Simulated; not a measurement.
# CMo (triplet): geometry and frequencies at several levels

Aim: geometry and frequencies at several levels, for CMo (triplet), with the cost of each level. Spin multiplicity 3.

Method: the levels named in each step.

**The experiment to reproduce.**

From Liu, Meijer, Perez-Rios, Phys. Chem. Chem. Phys. 22 (2020) 24191, for the gas of CMo: dipole moment 6.07 D.

The runs below are set against these values where they give the same quantity.

### 1 The starting structure

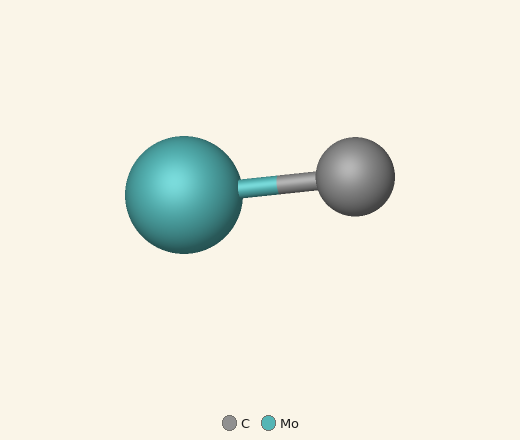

The starting structure, seen from a chosen angle (carbon grey, molybdenum teal).

Coordinates:

```xyz
2

C     0.0000    0.0000    0.0000
Mo    0.0000    0.0000    1.8658
```

### 2 A rough first relaxation, PBE-D4/def2-SVP

This run stands in another session on the same molecule. It ended at:

```xyz
2

C     0.0000    0.0000    0.0938
Mo    0.0000    0.0000    1.7720
```

### 3 Relaxation, HF/def2-SVP

Contents of input.yaml:

```yaml
crystal:
  periodic: [false, false, false]
  atoms:
    - { symbol: C, position_ang: [0.0, 0.0, 0.09380176] }
    - { symbol: Mo, position_ang: [0.0, 0.0, 1.77199824] }
magnetization:
  spin_polarized: true
  initial_magnetization: 2
basis:
  gaussian: { orbitals: def2-SVP }
hamiltonian:
  xc: hf
relax:
  f_tol: 0.002
  max_steps: 150
```

Run with:

```bash
> dft run input.yaml --threads 1 --pin off --max-ram 2560MiB --backend cpu --events-out ev --progress --plain --runs-dir out
```

The program printed, cut to the lines that bear on the results:

```text
Warning: RAYON_NUM_THREADS=1 ignored (pool sized by the plan → 1); use --threads N
[...]
Functional definition: HF
[...]
532 factors; integrals over basis functions are off by at most 1.3e-4 eV
[...]
mean field -2862.87471000 eV, -105.2087050664 hartree, gradient 6.2e-6 eV, S^2 3.695647; 12 other end points of the search recorded, 0 dependent functions left out
[...]
reference -2862.87471000 eV, -105.2087050664 hartree; 11, 9 occupied and 34, 36 virtual orbitals, 532 factors
relax step   1: F+E_penalty+E_count = -2862.87471000 eV  Δ(F+E_penalty+E_count) = +0.000e0 eV  max|allowed force component| = 5.738e0 eV/Å  Δτ_max = 0.0000 Å  (1080 SCF iters, accepted)
[...]
relax step   4: F+E_penalty+E_count = -2863.77267767 eV  Δ(F+E_penalty+E_count) = -1.858e-4 eV  max|allowed force component| = 8.094e-3 eV/Å  Δτ_max = 0.0032 Å  (40 SCF iters, accepted)
[...]
relax step   5: F+E_penalty+E_count = -2863.77268058 eV  Δ(F+E_penalty+E_count) = -2.909e-6 eV  max|allowed force component| = 1.008e-5 eV/Å  Δτ_max = 0.0004 Å  (28 SCF iters, accepted)
532 factors; integrals over basis functions are off by at most 2.0e-4 eV
[...]
mean field -2863.77268058 eV, -105.2417048764 hartree, gradient 2.2e-5 eV, S^2 4.675423; 10 other end points of the search recorded, 0 dependent functions left out
[...]
reference -2863.77268058 eV, -105.2417048764 hartree; 11, 9 occupied and 34, 36 virtual orbitals, 532 factors
Total energy: -2863.77268058 eV, -105.2417048764 hartree
Atom 0 at     0.000000     0.000000    -0.077452 Å, force    -0.000000    -0.000000    -0.000010 eV/Å
Atom 1 at    -0.000000    -0.000000     1.943252 Å, force     0.000000     0.000000     0.000010 eV/Å
Dipole moment:    -0.000000     0.000000     1.061104 e Å
```

It took 29 s on 1 thread of Intel Xeon at 2.50GHz (Skylake/Cascade Lake), shared host; peak memory 0.1 GiB.

The steps of the relaxation:

```
step  energy from step 1 (eV)  largest force component (eV/Å)
   1                   0.0000                          5.7375
   2                  -0.4228                          4.0740
   3                  -0.8978                          0.0656
   4                  -0.8980                          0.0081
   5                  -0.8980                          0.0000
```

Step 1 is the start.

Before: Bond lengths: C1–Mo2 1.678 Å.

After: Bond lengths: C1–Mo2 2.021 Å.

### 4 Frequencies, HF/def2-SVP

Contents of input.yaml:

```yaml
crystal:
  periodic: [false, false, false]
  atoms:
    - { symbol: C, position_ang: [0.0, 0.0, -0.07745176] }
    - { symbol: Mo, position_ang: [0.0, 0.0, 1.94325176] }
magnetization:
  spin_polarized: true
  initial_magnetization: 2
basis:
  gaussian: { orbitals: def2-SVP }
hamiltonian:
  xc: hf
phonons: {}
```

Run with:

```bash
> dft run input.yaml --threads 1 --pin off --max-ram 2560MiB --backend cpu --events-out ev --progress --plain --runs-dir out
```

The program printed, cut to the lines that bear on the results:

```text
Warning: RAYON_NUM_THREADS=1 ignored (pool sized by the plan → 1); use --threads N
[...]
[... 1 set-up line as earlier in the session ...]
[...]
530 factors; integrals over basis functions are off by at most 2.0e-4 eV
[...]
mean field -2863.77268075 eV, -105.2417048827 hartree, gradient 1.4e-5 eV, S^2 4.675422; 11 other end points of the search recorded, 0 dependent functions left out
[...]
reference -2863.77268075 eV, -105.2417048827 hartree; 11, 9 occupied and 34, 36 virtual orbitals, 530 factors
[...]
530 factors; integrals over basis functions are off by at most 2.0e-4 eV
mean field -2863.77268075 eV, -105.2417048827 hartree, gradient 9.4e-7 eV, S^2 4.675424; 0 other end points of the search recorded, 0 dependent functions left out
[...]
reference -2863.77268075 eV, -105.2417048827 hartree; 11, 9 occupied and 34, 36 virtual orbitals, 530 factors
[...]
530 factors; integrals over basis functions are off by at most 2.0e-4 eV
[...]
530 factors; integrals over basis functions are off by at most 2.0e-4 eV
[...]
mean field -2863.77264562 eV, -105.2417035918 hartree, gradient 2.2e-6 eV, S^2 4.678427; 0 other end points of the search recorded, 0 dependent functions left out
[...]
reference -2863.77264562 eV, -105.2417035918 hartree; 11, 9 occupied and 34, 36 virtual orbitals, 530 factors
[...]
530 factors; integrals over basis functions are off by at most 2.0e-4 eV
mean field -2863.77264543 eV, -105.2417035847 hartree, gradient 2.2e-6 eV, S^2 4.672386; 0 other end points of the search recorded, 0 dependent functions left out
[...]
reference -2863.77264543 eV, -105.2417035847 hartree; 11, 9 occupied and 34, 36 virtual orbitals, 530 factors
Total energy: -2863.77268075 eV, -105.2417048827 hartree
Atom 0 at     0.000000     0.000000    -0.077452 Å, force    -0.000000     0.000000    -0.000000 eV/Å
Atom 1 at     0.000000     0.000000     1.943252 Å, force     0.000000    -0.000000     0.000000 eV/Å
Dipole moment:     0.000000     0.000000     1.061103 e Å
Vibrations: 535.87 cm⁻¹, zero-point energy 0.033219 eV
```

Run time: 29 s. Hardware: 1 thread of Intel Xeon at 2.50GHz (Skylake/Cascade Lake), shared host; peak memory 0.099 GiB.

Harmonic frequencies (cm⁻¹; negative: imaginary): 536.

### 5 Relaxation, LDA/def2-SVP

Contents of input.yaml:

```yaml
crystal:
  periodic: [false, false, false]
  atoms:
    - { symbol: C, position_ang: [0.0, 0.0, 0.09380176] }
    - { symbol: Mo, position_ang: [0.0, 0.0, 1.77199824] }
magnetization:
  spin_polarized: true
  initial_magnetization: 2
basis:
  gaussian: { orbitals: def2-SVP }
hamiltonian:
  xc: lda
relax:
  f_tol: 0.002
  max_steps: 150
```

Run with:

```bash
> dft run input.yaml --threads 1 --pin off --max-ram 2560MiB --backend cpu --events-out ev --progress --plain --runs-dir out
```

The program printed, cut to the lines that bear on the results:

```text
Warning: RAYON_NUM_THREADS=1 ignored (pool sized by the plan → 1); use --threads N
[...]
Functional definition: SPW92
[...]
461 factors; their error is unknown
[...]
mean field -2873.01322169 eV, -105.5812884986 hartree, gradient 2.1e-6 eV, S^2 2.222009; 7 other end points of the search recorded, 0 dependent functions left out
[...]
reference -2873.01326050 eV, -105.5812899249 hartree; 11, 9 occupied and 34, 36 virtual orbitals, 461 factors
relax step   1: F+E_penalty+E_count = -2873.01322169 eV  Δ(F+E_penalty+E_count) = +0.000e0 eV  max|allowed force component| = 7.089e-1 eV/Å  Δτ_max = 0.0000 Å  (478 SCF iters, accepted)
[...]
relax step   4: F+E_penalty+E_count = -2873.01877116 eV  Δ(F+E_penalty+E_count) = +1.154e-7 eV  max|allowed force component| = 5.961e-3 eV/Å  Δτ_max = 0.0001 Å  (37 SCF iters, rejected (line search))
[...]
relax step   5: F+E_penalty+E_count = -2873.01877154 eV  Δ(F+E_penalty+E_count) = -2.571e-7 eV  max|allowed force component| = 7.475e-7 eV/Å  Δτ_max = 0.0001 Å  (37 SCF iters, accepted)
461 factors; their error is unknown
[...]
mean field -2873.01877154 eV, -105.5814924519 hartree, gradient 3.6e-6 eV, S^2 2.205962; 8 other end points of the search recorded, 0 dependent functions left out
[...]
reference -2873.01881051 eV, -105.5814938843 hartree; 11, 9 occupied and 34, 36 virtual orbitals, 461 factors
Total energy: -2873.01881051 eV, -105.5814938843 hartree
Atom 0 at     0.000000     0.000000     0.101529 Å, force     0.000000     0.000000    -0.000001 eV/Å
Atom 1 at    -0.000000    -0.000000     1.764271 Å, force    -0.000000    -0.000000     0.000001 eV/Å
Dipole moment:    -0.000000     0.000000     1.066515 e Å
```

Run time: 29 s. Hardware: 1 thread of Intel Xeon at 2.50GHz (Skylake/Cascade Lake), shared host; peak memory 0.12 GiB.

Relaxation path:

| step | E - E(step 1) (eV) | largest force component (eV/Å) |
| --- | --- | --- |
| 1 | 0.0000 | 0.7089 |
| 2 | -0.0050 | 0.2270 |
| 3 | -0.0055 | 0.0050 |
| 4 | -0.0055 | 0.0060 |
| 5 | -0.0055 | 0.0000 |

Step 1 is the start. Step 4 was tried and not accepted.

Before: Bond lengths: C1–Mo2 1.678 Å.

After: Bond lengths: C1–Mo2 1.663 Å.

### 6 Frequencies, LDA/def2-SVP

Contents of input.yaml:

```yaml
crystal:
  periodic: [false, false, false]
  atoms:
    - { symbol: C, position_ang: [0.0, 0.0, 0.10152881] }
    - { symbol: Mo, position_ang: [0.0, 0.0, 1.76427119] }
magnetization:
  spin_polarized: true
  initial_magnetization: 2
basis:
  gaussian: { orbitals: def2-SVP }
hamiltonian:
  xc: lda
phonons: {}
```

Run with:

```bash
> dft run input.yaml --threads 1 --pin off --max-ram 2560MiB --backend cpu --events-out ev --progress --plain --runs-dir out
```

The program printed, cut to the lines that bear on the results:

```text
Warning: RAYON_NUM_THREADS=1 ignored (pool sized by the plan → 1); use --threads N
[...]
[... 1 set-up line as earlier in the session ...]
[...]
461 factors; their error is unknown
[...]
mean field -2873.01877154 eV, -105.5814924519 hartree, gradient 6.7e-6 eV, S^2 2.205962; 9 other end points of the search recorded, 0 dependent functions left out
[...]
reference -2873.01881051 eV, -105.5814938843 hartree; 11, 9 occupied and 34, 36 virtual orbitals, 461 factors
[...]
461 factors; their error is unknown
[...]
mean field -2873.01877154 eV, -105.5814924519 hartree, gradient 5.6e-7 eV, S^2 2.205964; 0 other end points of the search recorded, 0 dependent functions left out
[...]
reference -2873.01881051 eV, -105.5814938843 hartree; 11, 9 occupied and 34, 36 virtual orbitals, 461 factors
[...]
461 factors; their error is unknown
[...]
reference -2873.01881051 eV, -105.5814938843 hartree; 11, 9 occupied and 34, 36 virtual orbitals, 461 factors
[...]
461 factors; their error is unknown
mean field -2873.01862310 eV, -105.5814869970 hartree, gradient 1.7e-6 eV, S^2 2.208504; 0 other end points of the search recorded, 0 dependent functions left out
[...]
reference -2873.01866205 eV, -105.5814884283 hartree; 11, 9 occupied and 34, 36 virtual orbitals, 461 factors
[...]
461 factors; their error is unknown
mean field -2873.01862194 eV, -105.5814869544 hartree, gradient 1.5e-6 eV, S^2 2.203440; 0 other end points of the search recorded, 0 dependent functions left out
[...]
reference -2873.01866095 eV, -105.5814883878 hartree; 11, 9 occupied and 34, 36 virtual orbitals, 461 factors
Total energy: -2873.01881051 eV, -105.5814938843 hartree
Atom 0 at     0.000000     0.000000     0.101529 Å, force     0.000000     0.000000    -0.000001 eV/Å
Atom 1 at     0.000000     0.000000     1.764271 Å, force    -0.000000    -0.000000     0.000001 eV/Å
Dipole moment:    -0.000000     0.000000     1.066516 e Å
Vibrations: 1102.35 cm⁻¹, zero-point energy 0.068337 eV
```

Wall time 22 s (1 thread of Intel Xeon at 2.50GHz (Skylake/Cascade Lake), shared host); peak memory 0.12 GiB.

Harmonic frequencies (cm⁻¹; negative: imaginary): 1102.

### 7 Relaxation, PBE-D4/def2-SVP

Contents of input.yaml:

```yaml
crystal:
  periodic: [false, false, false]
  atoms:
    - { symbol: C, position_ang: [0.0, 0.0, 0.09380176] }
    - { symbol: Mo, position_ang: [0.0, 0.0, 1.77199824] }
magnetization:
  spin_polarized: true
  initial_magnetization: 2
basis:
  gaussian: { orbitals: def2-SVP }
hamiltonian:
  xc: pbe
  dispersion: d4
relax:
  f_tol: 0.002
  max_steps: 150
```

Run with:

```bash
> dft run input.yaml --threads 1 --pin off --max-ram 2560MiB --backend cpu --events-out ev --progress --plain --runs-dir out
```

The program printed, cut to the lines that bear on the results:

```text
Warning: RAYON_NUM_THREADS=1 ignored (pool sized by the plan → 1); use --threads N
[...]
Functional definition: PBE
[...]
461 factors; their error is unknown
[...]
mean field -2885.89073452 eV, -106.0545283665 hartree, gradient 3.8e-7 eV, S^2 2.290987; 7 other end points of the search recorded, 0 dependent functions left out
[...]
reference -2885.89077591 eV, -106.0545298876 hartree; 11, 9 occupied and 34, 36 virtual orbitals, 461 factors
relax step   1: F+E_penalty+E_count = -2885.93845343 eV  Δ(F+E_penalty+E_count) = +0.000e0 eV  max|allowed force component| = 3.058e-3 eV/Å  Δτ_max = 0.0000 Å  (449 SCF iters, accepted)
[...]
relax step   2: F+E_penalty+E_count = -2885.93845352 eV  Δ(F+E_penalty+E_count) = -9.357e-8 eV  max|allowed force component| = 1.020e-3 eV/Å  Δτ_max = 0.0000 Å  (40 SCF iters, accepted)
461 factors; their error is unknown
[...]
mean field -2885.89073493 eV, -106.0545283816 hartree, gradient 4.5e-6 eV, S^2 2.291040; 10 other end points of the search recorded, 0 dependent functions left out
[...]
reference -2885.89077632 eV, -106.0545299028 hartree; 11, 9 occupied and 34, 36 virtual orbitals, 461 factors
Total energy: -2885.93849491 eV, -106.0562835287 hartree
Atom 0 at     0.000000     0.000000     0.093779 Å, force    -0.000000     0.000000    -0.001020 eV/Å
Atom 1 at    -0.000000    -0.000000     1.772021 Å, force     0.000000    -0.000000     0.001020 eV/Å
Dipole moment:    -0.000000     0.000000     1.071776 e Å
```

Wall time 46 s (1 thread of Intel Xeon at 2.50GHz (Skylake/Cascade Lake), shared host); peak memory 0.13 GiB.

Step by step:

| step | energy from step 1 (eV) | largest force component (eV/Å) |
| --- | --- | --- |
| 1 | 0.0000 | 0.0031 |
| 2 | 0.0000 | 0.0010 |

Step 1 is the start.

Before: Bond lengths: C1–Mo2 1.678 Å.

After: Bond lengths: C1–Mo2 1.678 Å.

### 8 Frequencies, PBE-D4/def2-SVP

Contents of input.yaml:

```yaml
crystal:
  periodic: [false, false, false]
  atoms:
    - { symbol: C, position_ang: [0.0, 0.0, 0.09377882] }
    - { symbol: Mo, position_ang: [0.0, 0.0, 1.77202118] }
magnetization:
  spin_polarized: true
  initial_magnetization: 2
basis:
  gaussian: { orbitals: def2-SVP }
hamiltonian:
  xc: pbe
  dispersion: d4
phonons: {}
```

Run with:

```bash
> dft run input.yaml --threads 1 --pin off --max-ram 2560MiB --backend cpu --events-out ev --progress --plain --runs-dir out
```

The program printed, cut to the lines that bear on the results:

```text
Warning: RAYON_NUM_THREADS=1 ignored (pool sized by the plan → 1); use --threads N
[...]
[... 1 set-up line as earlier in the session ...]
[...]
461 factors; their error is unknown
[...]
mean field -2885.89073493 eV, -106.0545283816 hartree, gradient 3.8e-7 eV, S^2 2.291040; 9 other end points of the search recorded, 0 dependent functions left out
[...]
reference -2885.89077632 eV, -106.0545299028 hartree; 11, 9 occupied and 34, 36 virtual orbitals, 461 factors
[...]
461 factors; their error is unknown
mean field -2885.89073494 eV, -106.0545283822 hartree, gradient 1.1e-6 eV, S^2 2.291042; 0 other end points of the search recorded, 0 dependent functions left out
[...]
reference -2885.89077634 eV, -106.0545299033 hartree; 11, 9 occupied and 34, 36 virtual orbitals, 461 factors
[...]
461 factors; their error is unknown
[...]
reference -2885.89077634 eV, -106.0545299033 hartree; 11, 9 occupied and 34, 36 virtual orbitals, 461 factors
[...]
461 factors; their error is unknown
mean field -2885.89061668 eV, -106.0545240360 hartree, gradient 1.2e-6 eV, S^2 2.293942; 0 other end points of the search recorded, 0 dependent functions left out
[...]
reference -2885.89065805 eV, -106.0545255565 hartree; 11, 9 occupied and 34, 36 virtual orbitals, 461 factors
[...]
461 factors; their error is unknown
[...]
mean field -2885.89057562 eV, -106.0545225273 hartree, gradient 3.0e-6 eV, S^2 2.288157; 0 other end points of the search recorded, 0 dependent functions left out
[...]
reference -2885.89061703 eV, -106.0545240491 hartree; 11, 9 occupied and 34, 36 virtual orbitals, 461 factors
Total energy: -2885.93849491 eV, -106.0562835287 hartree
Atom 0 at     0.000000     0.000000     0.093779 Å, force    -0.000000     0.000000    -0.001021 eV/Å
Atom 1 at     0.000000     0.000000     1.772021 Å, force     0.000000    -0.000000     0.001021 eV/Å
Dipole moment:    -0.000000     0.000000     1.071776 e Å
Vibrations: 1063.52 cm⁻¹, zero-point energy 0.065930 eV
```

Wall time 42 s (1 thread of Intel Xeon at 2.50GHz (Skylake/Cascade Lake), shared host); peak memory 0.13 GiB.

Harmonic frequencies (cm⁻¹; negative: imaginary): 1064.

### 9 Geometries side by side

```
          level  C1–Mo2 (Å)  rotational constants (MHz)  dipole (D)  highest frequency (cm⁻¹)  CPU time
    HF/def2-SVP      2.0207                       11578        5.10                       536      26 s
   LDA/def2-SVP      1.6627                       17100        5.12                      1102      26 s
PBE-D4/def2-SVP      1.6782                       16786        5.15                      1064      43 s
```

Constants are for the commonest isotopes at the equilibrium geometry; times are CPU times of the relaxations.

### 10 Summary of results

| quantity | value |
| --- | --- |
| C1–Mo2 at PBE-D4/def2-SVP | 1.678 Å |
| frequencies at PBE-D4/def2-SVP | 1064 cm⁻¹ |

The C–Mo distance spreads over 0.358 Å, from LDA/def2-SVP (shortest) to HF/def2-SVP. Measured dipole moment of CMo: 6.07 D (Liu, Meijer, Perez-Rios, Phys. Chem. Chem. Phys. 22 (2020) 24191). This calculation gives 5.15 D (-15.2 %). That is PBE-D4/def2-SVP. No mode is imaginary, so the geometry is a minimum. <S²> exceeds the pure value by up to 2.68: some mean fields break spin symmetry, which blurs their results. Heavy atoms carry effective core potentials in def2 sets, and spin-orbit coupling is left out.
